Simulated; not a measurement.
# K2MoO4 (C2/m): V_O (site 2), q = 0, part 2 of 2

Wanted: the geometry of V_O (site 2) at charge 0 in K2MoO4 (C2/m), and the states that it brings. We take a cell of 56 host atoms with 1 O taken out.

Plane-wave PAW DFT, PBEsol; relaxation and single points of a defect supercell.

So far: Set-up; Relaxing the atoms, PBEsol.

## Step 3: Levels and charges at this geometry

Level of this step: plane-wave PAW DFT, PBEsol; single point of a neutral defect supercell on the structure relaxed with PBEsol.

The relaxed structure is kept and the sampling changed to a 2×2×2 shifted mesh. This run also reports how far each state near the gap is spread.

The sampling is now a 2×2×2 shifted mesh.

The input, q0.point/input.yaml:

```yaml
crystal:
  checkpoint: "../q0.relax.run"
  host: checkpoint
basis:
  ecutwfc: 420
  xc_grid: 2
hamiltonian:
  xc: pbesol
kpoints:
  mp_grid: { grid: [2, 2, 2], shift: [0.5, 0.5, 0.5] }
scf:
  occupations: { method: fermi_dirac, width: 0.01 }
  max_iter: 60
output:
  forces: true
  eigenvalues: true
  charged_corrections:
    epsilon: [2.71, 2.75, 2.72]
    static_epsilon: [[6.43, 0.0, -0.24], [0.0, 13.84, 0.0], [-0.24, 0.0, 5.46]]
    defect_position: [0.636566, 0.724673, 0.363434]
  eigenstates: { localisation: true }
  populations: true
  band_densities: [{ bands: [v1, v1] }, { bands: [c1, c1] }]
  write_density: true
  write_potential: true
  volumetric_format: npy
checkpoint:
  read: "../q0.relax.run"
  write: "../q0.point.run"
  compress: false
  write_wavefunctions: false
  write_every: 100000
```

Started as:

```bash
dft run input.yaml --threads 4 --pin off --max-ram 7536MiB --backend cpu --events-out ev --progress --plain --runs-dir out
```

Numbers of over 12 decimals in the logs are rounded to 6 here.

What it wrote:

```text
[...]
crystal.checkpoint: the structure is that of <dir>, a `relax` run, at its step 6: its result, under pbesol at a charge of 0 e; 55 atoms read, 0 with a starting moment; crystal.structure_sha256 for this input is
[...]
Crystal: 55 atoms, lattice volume = 1005.578 Å³
Basis set: ecut = 420 eV, 19613 PW (Γ), exchange–correlation on 144×160×192 points (8 copies of the dense FFT grid, shifted against one another)
Bands: 276, of which v1, the nominal top of the filled ones, is band 221 counted from 1 (220 counted from 0)
Symmetry: 1 space group operations
[...]
k-points: 4 of 8 (time reversal used)
[...]
Stability of the state it starts from, as read at its close in the unpolarized treatment: not read negative (Ritz values of 1 − χ₀K, real part plus size of imaginary part, from 1.0 to 1.1, by its mixing steps under no symmetry)
[...]
iter 1 solved again at ethr=2.30e-7 eV; its pass at ethr=3.10e-3 eV (dr2=1.01e-3 eV) is discarded
[...]
SCF iter   7: F=-80857.894837 eV  HF=-80857.894837 eV  |F-HF|=1.97e-8  |Δ(HF+E_count)|=   1.04e-7  Δρ=1.22e-6  dr2=2.11e-8  ethr=2.26e-11  ⟨swp⟩=8.8  Hψ=5975  notcnv=0
SCF 1 converged in 7 iterations: F = -80857.894837 eV  dr2 = 2.11e-8
[...]
SCF converged after 7 iterations
Free energy (F): -80857.894837 eV
[...]
Internal energy: -80857.894837 eV  (E = F + TS)
E sigma→0 (E₀):  -80857.894837 eV
Fermi energy:    6.853346 eV
[...]
--- Forces (eV/Å), atoms counted from 1 ---
  atom   1  K     -0.00104068    -0.00323631    -0.00003657
  atom   2  K     -0.00732427    -0.00195517    -0.00471564
  [... 2 atoms left out ...]
  atom   5  K      0.00314357    -0.00682702    -0.00162390
  [... 2 atoms left out ...]
  atom   8  K      0.00463278     0.00734041    -0.00225792
  [... 2 atoms left out ...]
  atom  11  K     -0.00291914    -0.00281194     0.00185201
  [... 3 atoms left out ...]
  atom  15  K     -0.00518891     0.00356433     0.00106848
  [... 7 atoms left out ...]
  atom  23  Mo    -0.02798267     0.00126116     0.00469003
  [... 5 atoms left out ...]
  atom  29  O      0.00625966     0.00748806    -0.00745964
  [... 6 atoms left out ...]
  atom  36  O      0.00545568    -0.01263755    -0.00577606
  [... 11 atoms left out ...]
  atom  48  O      0.00569737     0.02882239    -0.00832977
  [... 2 atoms left out ...]
  atom  51  O     -0.00942270    -0.00824368    -0.00390436
  [... 2 atoms left out ...]
  atom  54  O      0.00762049     0.00082098     0.00498603
  [... 1 atom left out ...]
  max |Σ_I F_I| component: 2.37e-5 eV/Å
--- Band table (eV) ---
[...]
[... further k-points left out ...]
--- Löwdin populations: 55 sites ---
  site symbol       q [e]
     0      K      8.1905
     1      K      8.1888
  [... 2 atoms left out ...]
     4      K      8.2140
  [... 2 atoms left out ...]
     7      K      8.2142
  [... 2 atoms left out ...]
    10      K      8.2003
  [... 3 atoms left out ...]
    14      K      8.2456
  [... 7 atoms left out ...]
    22     Mo     13.1184
  [... 5 atoms left out ...]
    28      O      6.6827
  [... 6 atoms left out ...]
    35      O      6.6832
  [... 11 atoms left out ...]
    47      O      6.7161
  [... 2 atoms left out ...]
    50      O      6.7155
  [... 2 atoms left out ...]
    53      O      6.6873
  [... 1 atom left out ...]
  spilling = 0.005919 (of n_electrons = 442.000000)
--- Band densities, each state counted as filled ---
  window                                       electrons  max residual (eV)  cut levels
  bands: [v1, v1]                               2.000000             1.8e-9           0
  bands: [c1, c1]                               2.000000             1.2e-4           0
```

Run time: 77 s. Hardware: 4 threads of Arm Neoverse V1, shared host; peak memory 4.9 GiB.

Under PBEsol at a 2×2×2 shifted mesh the largest force component on this structure is 0.03 eV/Å.

States next to the filling edge at the first k-point, on the run's own zero (eigenstates.tsv). The participation number counts the atoms that a state is spread over, of 55; bands count from 0.

| spin | band | energy (eV) | occupation | participation | largest share on | share |
| --- | --- | --- | --- | --- | --- | --- |
| both | 215 | 3.213 | 2.00 | 27.9 | O50 | 0.05 |
| both | 216 | 3.232 | 2.00 | 25.7 | O55 | 0.07 |
| both | 217 | 3.262 | 2.00 | 24.6 | O52 | 0.08 |
| both | 218 | 3.308 | 2.00 | 19.7 | O39 | 0.08 |
| both | 219 | 3.321 | 2.00 | 13.7 | O49 | 0.15 |
| both | 220 | 6.001 | 2.00 | 2.3 | Mo23 | 0.64 |
| both | 221 | 7.709 | 0.00 | 2.7 | Mo23 | 0.57 |
| both | 222 | 7.778 | 0.00 | 2.8 | Mo23 | 0.56 |
| both | 223 | 7.880 | 0.00 | 20.2 | Mo19 | 0.11 |
| both | 224 | 8.005 | 0.00 | 12.3 | Mo24 | 0.16 |
| both | 225 | 8.014 | 0.00 | 18.6 | Mo21 | 0.11 |

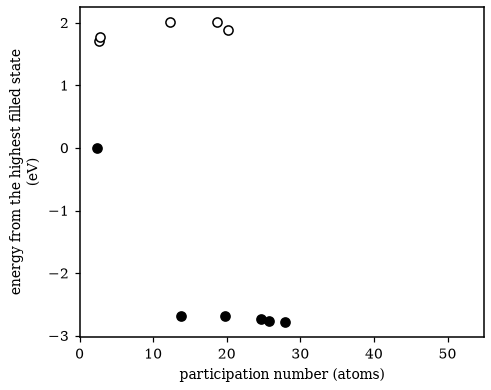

States next to the filling edge at the first k-point: energy against spread. Filled marks are occupied, open marks empty.

Under PBEsol at the first k-point of a 2×2×2 shifted mesh, the highest filled state is spread over 2 of 55 atoms, and the lowest empty one, 1.71 eV above it, is spread over 3 of 55 atoms.

Valence electrons by atom (Löwdin), nearest atoms first, with the excess over far atoms of the same element, which can also hold differences between inequivalent host sites (the log counts sites from 0):

| atom | distance from the centre (Å) | electrons | excess |
| --- | --- | --- | --- |
| Mo23 | 1.93 | 13.118 | 0.657 |
| K15 | 2.61 | 8.246 | 0.057 |
| O29 | 2.73 | 6.683 | -0.023 |
| O36 | 2.74 | 6.683 | -0.022 |
| K11 | 2.79 | 8.200 | 0.012 |
| O54 | 3.11 | 6.687 | -0.018 |
| K5 | 3.27 | 8.214 | 0.025 |
| K8 | 3.29 | 8.214 | 0.026 |

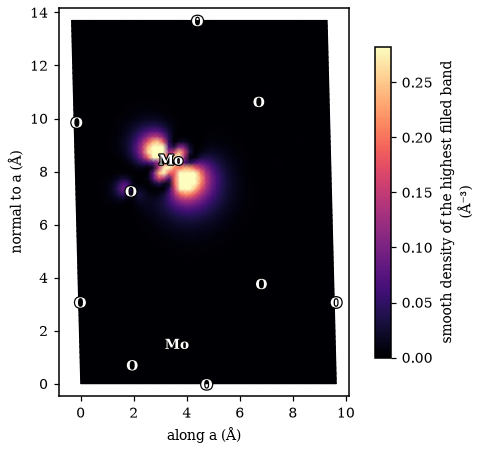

Smooth density of the highest filled band in the ac plane at fractional y = 0.725, through the centre, with atoms of Mo and O within 0.45 Å of it.

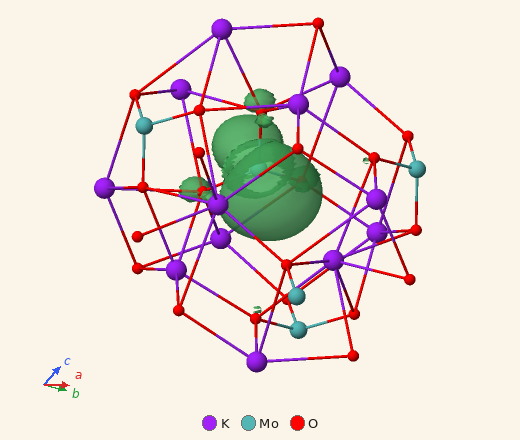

Surface of smooth density of the highest filled band = 0.025 Å⁻³, which holds about 70 % of the integral of its size. Atoms within 5.5 Å of the centre are drawn.

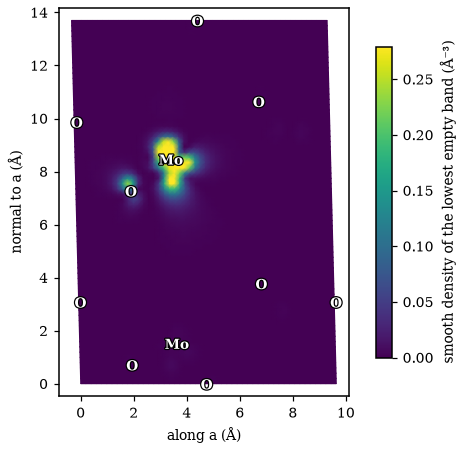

Smooth density of the lowest empty band in the ac plane at fractional y = 0.725, through the centre, with atoms of Mo and O within 0.45 Å of it.

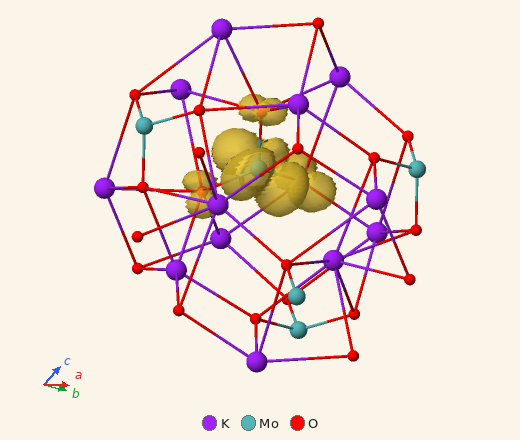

Surface of smooth density of the lowest empty band = 0.042 Å⁻³, which holds about 70 % of the integral of its size. Atoms within 5.5 Å of the centre are drawn.

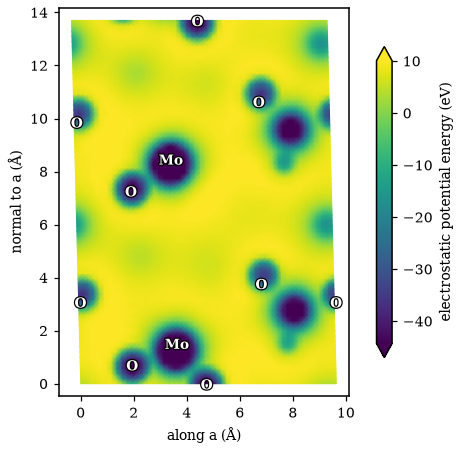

Electrostatic potential energy in the ac plane at fractional y = 0.725, through the centre, with atoms of Mo and O within 0.45 Å of it. With pseudopotentials it is smooth inside the atoms' cores, unlike the true potential.

From the caveats of place-levels on the PBEsol run of this state at a 2×2×2 shifted mesh, each cut to its opening words:

- charge 0: its displacements don't fall off away from the defect: farther atoms stand 0.015 Å off the host's places

## Step 4: Outcome

```json
{
 "charge": "0",
 "total moment": "none, the run has no spin polarisation",
 "energy gained in the first finished relaxation of this state as set up": "1.57 eV, from the randomly displaced start",
 "largest displacement from the ideal sites": "0.24 Å",
 "atoms nearest to the centre": "Mo 1.93, K 2.61, O 2.73, O 2.74, K 2.79, O 3.11 Å",
 "highest filled state at the first k-point": "spread over 2 of 55 atoms",
 "lowest empty state at the first k-point": "1.71 eV above it, spread over 3 of 55 atoms"
}
```

In words: At charge 0 the cell relaxes by 1.57 eV from its start (a figure that depends in part on that start) in its first finished relaxation; after the last one (PBEsol) atoms stand up to 0.24 Å from the ideal sites; at the first k-point the highest filled state is spread over 2 of 55 atoms and the lowest empty one lies 1.71 eV above it. place-levels (PBEsol) holds charge 0 at 0 μB, and puts (+1/0) at 2.09 eV (no change of the lowest state) and (0/−1) at 4.33 eV (with band filling) above the valence top, with a gap of 4.33 eV. The energy fell by 1.574 eV from the randomly displaced start; against the sites as typed, O36 ends farthest off, by 0.24 Å, once the mean shift is taken out. Limits: PBEsol makes the gap too small and tends to spread out bound carriers.

[Logs are printed without paths, hosts, clocks, repeated set-up lines and the standing remarks that a program may print on its own settings, such as how far it seeks lower states.]

[Hosts, paths, dates, database ids (printed as entryN), source tags and the programs' standing remarks are cut or masked in the printed files.]

[A defect's name tells the site on which it was built; relaxed atoms can leave that site.]

[For some hosts the program warned that the k-mesh of the response run may be too coarse for force constants and the static dielectric constant; such warnings are not shown here.]
